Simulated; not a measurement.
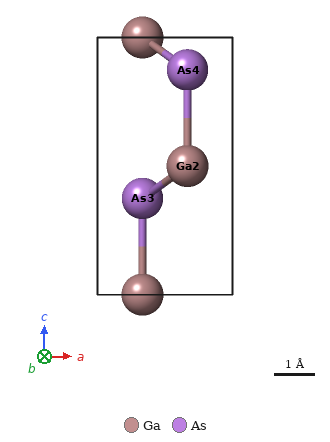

Figure 1. The structure (ball-and-stick view of the cell of the calculation, along the b axis; atoms are numbered from 1 in the order of the input).

**Single-point calculation, with input and output: GaAs**

The run: single-point calculation of GaAs (P6₃mc, 4 atoms in the cell). Method and program: DFT PBEsol, scalar-relativistic, plane waves, PAW, no spin polarisation.

The structure derives from a Materials Project entry. Figures and captions count atoms from 1; the log counts them from 0 in places.

Input file:
```yaml
crystal:
  lattice:
    - [3.989078092, 0.0, 0.0]
    - [-1.994539046, 3.4546429653, 0.0]
    - [0.0, 0.0, 6.5763360088]
  atoms:
    - { symbol: Ga, position: [0.3333333333, 0.6666666667, 0.9999931741] }
    - { symbol: Ga, position: [0.6666666667, 0.3333333333, 0.4999931741] }
    - { symbol: As, position: [0.3333333333, 0.6666666667, 0.3740068259] }
    - { symbol: As, position: [0.6666666667, 0.3333333333, 0.8740068259] }
basis:
  ecutwfc: 420
kpoints:
  mp_grid: { grid: [12, 12, 6] }
  band_path: { path: [VBM, CBM], npoints: 2 }
hamiltonian:
  xc: pbesol
scf:
  occupations: { method: gaussian, width: 0.02 }
output:
  forces: true
  stress: true
  eigenvalues: true
```

Launched with:
```bash
dft run input.yaml --threads 2 --pin off --max-ram 5120MiB --backend cpu --events-out ev --progress --plain --runs-dir out
```

What the program printed:
```
Engine: dft, aarch64-unknown-linux-gnu
Pseudopotentials: kind: paw
Pseudopotential: Ga, paw, valence charge 13, recommended cutoff 420 eV (normal), Ga.paw
Pseudopotential: As, paw, valence charge 15, recommended cutoff 420 eV (normal), As.paw
Functional definition: PBEsol
  exchange = pbesol_x
  correlation = pbesol_c
Crystal: 4 atoms, lattice volume = 90.627 Å³
Basis set: ecut = 420 eV, 1761 PW (Γ), exchange–correlation on 54×54×90 points (8 copies of the dense FFT grid, shifted against one another)
Bands: 34, of which v1, the nominal top of the filled ones, is band 28 counted from 1 (27 counted from 0)
Symmetry: 12 space group operations
Space group: P63mc (ITA 186), of the structure as read, at distance tolerance 4.5e-5 Å
k-points: 76 of 864 (time reversal used)
Non-local potential: Ga, projectors of the file, l = 0: 2, l = 1: 2, l = 2: 3, l = 3: 1
Non-local potential: As, projectors of the file, l = 0: 2, l = 1: 2, l = 2: 3, l = 3: 1
PAW form: soft (Blöchl's): semilocal exchange-correlation on the pseudo side does not see the compensation charge
PAW frozen core: Ga, regenerated for the run's functional, and the local potential with it (the file was generated under x = pbe(κ = 0.804, μ = 0.2195149727645171), c = pbe(β = 0.06672455060314922))
PAW frozen core: As, regenerated for the run's functional, and the local potential with it (the file was generated under x = pbe(κ = 0.804, μ = 0.2195149727645171), c = pbe(β = 0.06672455060314922))
PAW one-centre angular grid: Ga, 590 points (default); XC on 64 Gauss nodes
PAW one-centre angular grid: As, 590 points (default); XC on 64 Gauss nodes
Initial density: superposition of atomic densities (neutral atoms: chi_scale 0, normalization atom), corrected by the library's trained network
Initial wavefunctions: pseudopotential atomic-orbital guess
Functional: x = pbesol(κ = 0.804, μ = 0.12345679012345678), c = pbesol(β = 0.046)
SCF iter   1: F=—  HF=-17113.682586 eV  |F-HF|=—  |Δ(HF+E_count)|=         —  Δρ=3.05e-3  dr2=1.35e-2  ethr=1.77e-3  ⟨swp⟩=6.1  Hψ=9601  notcnv=0
preconditioner: auto → Resta (q_TF=auto, 2.518 Å⁻¹)  ε∞=3.6  [insulator: Δε(μ)=0.414 eV  Ē_g=14.556 eV  σ=0.020 eV  W_gap=1.00  n_scr=22 (ndim 8)  ℏωp=23.4 eV  f_vac=0.082  D(μ)=0.00/eV (n_scr^D=0)  ε∞_Penn≈3.6]
SCF iter   2: F=—  HF=-17113.676802 eV  |F-HF|=—  |Δ(HF+E_count)|=   5.78e-3  Δρ=1.57e-3  dr2=3.21e-3  ethr=2.41e-5  ⟨swp⟩=2.8  Hψ=5285  notcnv=0  defer=109
SCF iter   3: F=—  HF=-17113.676375 eV  |F-HF|=—  |Δ(HF+E_count)|=   4.27e-4  Δρ=5.29e-4  dr2=3.51e-4  ethr=5.73e-6  ⟨swp⟩=2.0  Hψ=4186  notcnv=0  defer=109
SCF iter   4: F=—  HF=-17113.676371 eV  |F-HF|=—  |Δ(HF+E_count)|=   3.92e-6  Δρ=2.42e-4  dr2=8.37e-5  ethr=6.27e-7  ⟨swp⟩=2.0  Hψ=3843  notcnv=0  defer=109
SCF iter   5: F=—  HF=-17113.676357 eV  |F-HF|=—  |Δ(HF+E_count)|=   1.42e-5  Δρ=1.14e-4  dr2=1.28e-5  ethr=1.50e-7  ⟨swp⟩=2.0  Hψ=3843  notcnv=0  defer=109
SCF iter   6: F=—  HF=-17113.676368 eV  |F-HF|=—  |Δ(HF+E_count)|=   1.11e-5  Δρ=1.86e-5  dr2=3.26e-7  ethr=2.29e-8  ⟨swp⟩=2.9  Hψ=3834  notcnv=0  defer=109
SCF iter   7: F=-17113.676369 eV  HF=-17113.676369 eV  |F-HF|=1.98e-8  |Δ(HF+E_count)|=   7.43e-7  Δρ=4.76e-6  dr2=2.48e-8  ethr=1.79e-10  ⟨swp⟩=8.1  Hψ=11334  notcnv=0
SCF 1 converged in 7 iterations: F = -17113.676369 eV  dr2 = 2.48e-8
  greatest PAW one-centre occupation: 0.999 electrons in one spin orbital (limit 2), on the As atom at site 2 (counted from 0), in its partial waves of l = 2
NSCF: frozen V_eff on 28 k-points
NSCF: frozen V_eff on 28 k-points
NSCF: frozen V_eff on 28 k-points
NSCF: frozen V_eff on 10 k-points
NSCF: frozen V_eff on 3 k-points
NSCF: frozen V_eff on 3 k-points
NSCF: frozen V_eff on 3 k-points
NSCF: frozen V_eff on 3 k-points
NSCF: frozen V_eff on 3 k-points
NSCF: frozen V_eff on 3 k-points
NSCF: frozen V_eff on 3 k-points
SCF converged after 7 iterations
Free energy (F): -17113.676369 eV
Harris-Foulkes:  -17113.676369 eV  (|F-HF|=1.98e-8)
Internal energy: -17113.676369 eV  (E = F + TS)
E sigma→0 (E₀):  -17113.676369 eV
Fermi energy:    8.320275 eV
--- Per-component energies (eV) ---
  E_band       = -634.452413
  E_kinetic    = 438.718365
  E_local      = -7860.872713  (includes V_loc(G=0)·N_el)
  E_nonlocal   = -484.471878
  E_hartree    = 3954.200272
  E_xc         = -294.398942
  E_vxc        = -274.759400  (∫ρ·V_xc dr)
  E_paw        = -7485.654005  (= ΣΔE_a)
  E_vpaw       = -361.461076  (= ΣTr[D̂ρ^β])
  E_aug_tail   = -0.000240  (compensation charges beyond the density's cutoff)
  E_ewald      = -5384.856041
  E_core_change = 3.658813  (= ΣΔE_core)
  E_smearing   = -0.000000  (= −TS)
  E_closure    = -0.000000  (closes the sum)
  Σ components = -17113.676369   (vs F -17113.676369, Δ=0.00e0)
--- Forces (eV/Å), atoms counted from 1 ---
  atom   1  Ga    -0.00000000     0.00000000     0.00218600
  atom   2  Ga    -0.00000000    -0.00000000     0.00218600
  atom   3  As     0.00000000     0.00000000    -0.00218334
  atom   4  As    -0.00000000     0.00000000    -0.00218334
  max |Σ_I F_I| component: 5.31e-6 eV/Å
--- Stress (GPa, compression-positive) ---
       -0.043414       0.000000       0.000000
        0.000000      -0.043414      -0.000000
       -0.000000      -0.000000      -0.046121
  P = ⅓ Tr σ = -0.0443 GPa (-0.443 kbar)
--- Band table (eV; the first three rows and the last of 76) ---
  k-point 0: bands = ["-27.1550", "-27.1548", "-27.1522", "-27.1522", "-27.1518", "-27.1518", "-27.1431", "-27.1431", "-27.1425", "-27.1425", "-6.8555", "-6.7751", "-6.7721", "-6.7721", "-6.7594", "-6.7594", "-6.7031", "-6.7031", "-6.6907", "-6.6907", "-4.7308", "-2.9820", "1.3443", "6.8472", "6.8472", "7.9206", "8.1071", "8.1071", "8.5328", "8.7464", "11.5530", "11.5530", "11.9258", "13.4708"]
  k-point 1: bands = ["-27.1550", "-27.1548", "-27.1522", "-27.1522", "-27.1518", "-27.1518", "-27.1431", "-27.1431", "-27.1425", "-27.1425", "-6.8506", "-6.7812", "-6.7715", "-6.7715", "-6.7604", "-6.7604", "-6.7021", "-6.7021", "-6.6913", "-6.6913", "-4.6500", "-3.1707", "1.6919", "6.6968", "6.9132", "6.9132", "7.9942", "7.9942", "8.8344", "9.5157", "11.6608", "11.6608", "11.8723", "13.2825"]
  k-point 2: bands = ["-27.1549", "-27.1548", "-27.1521", "-27.1521", "-27.1519", "-27.1519", "-27.1430", "-27.1430", "-27.1427", "-27.1427", "-6.8369", "-6.7970", "-6.7695", "-6.7695", "-6.7631", "-6.7631", "-6.6995", "-6.6995", "-6.6933", "-6.6933", "-4.4142", "-3.5939", "2.5868", "5.2103", "7.1029", "7.1029", "7.7163", "7.7163", "9.0921", "9.8445", "11.9523", "11.9523", "12.4838", "12.8501"]
  k-point 75: bands = ["-27.1542", "-27.1542", "-27.1518", "-27.1518", "-27.1517", "-27.1517", "-27.1425", "-27.1425", "-27.1425", "-27.1425", "-6.8693", "-6.8693", "-6.7444", "-6.7444", "-6.7424", "-6.7424", "-6.7002", "-6.7002", "-6.6994", "-6.6994", "-2.3778", "-2.3778", "1.3368", "1.3368", "4.2032", "4.2032", "6.3444", "6.3444", "10.0934", "10.0934", "12.7432", "12.7432", "14.2754", "14.2754"]
```

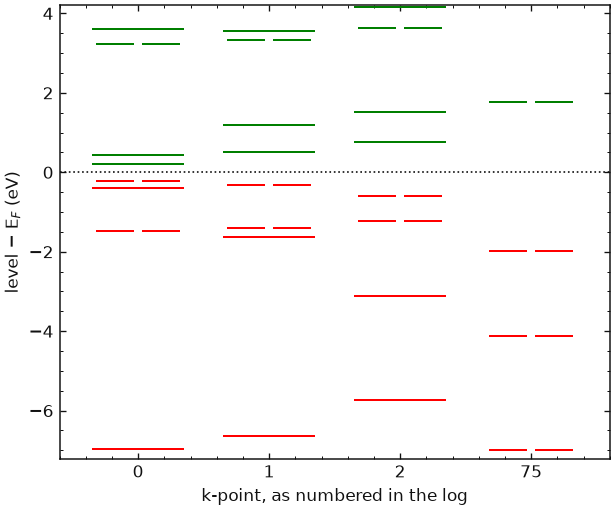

Figure 2. Kohn–Sham levels near the Fermi level (dotted) at the few k-points that the log prints; levels within 0.02 eV of each other stand side by side. Among these points the highest filled and lowest empty levels are 0.43 eV apart, which is the gap on the mesh.

Results in brief:

```csv
quantity,value
outcome,converged
space group (tolerance 0.01 Å),P6₃mc (186)
electrons treated,56
free energy,−17113.6764 eV
Fermi energy,8.320 eV
gap on the k-point mesh,0.43 eV
gap on the band path,0.43 eV
pressure,−0.04 GPa
largest force (length of the vector),0.002 eV/Å
hardware,"2 threads of Arm Neoverse V2, 24 GiB of memory available, shared host"
wall time,16 s (CPU time 31 s)
peak memory,0.44 GiB
```
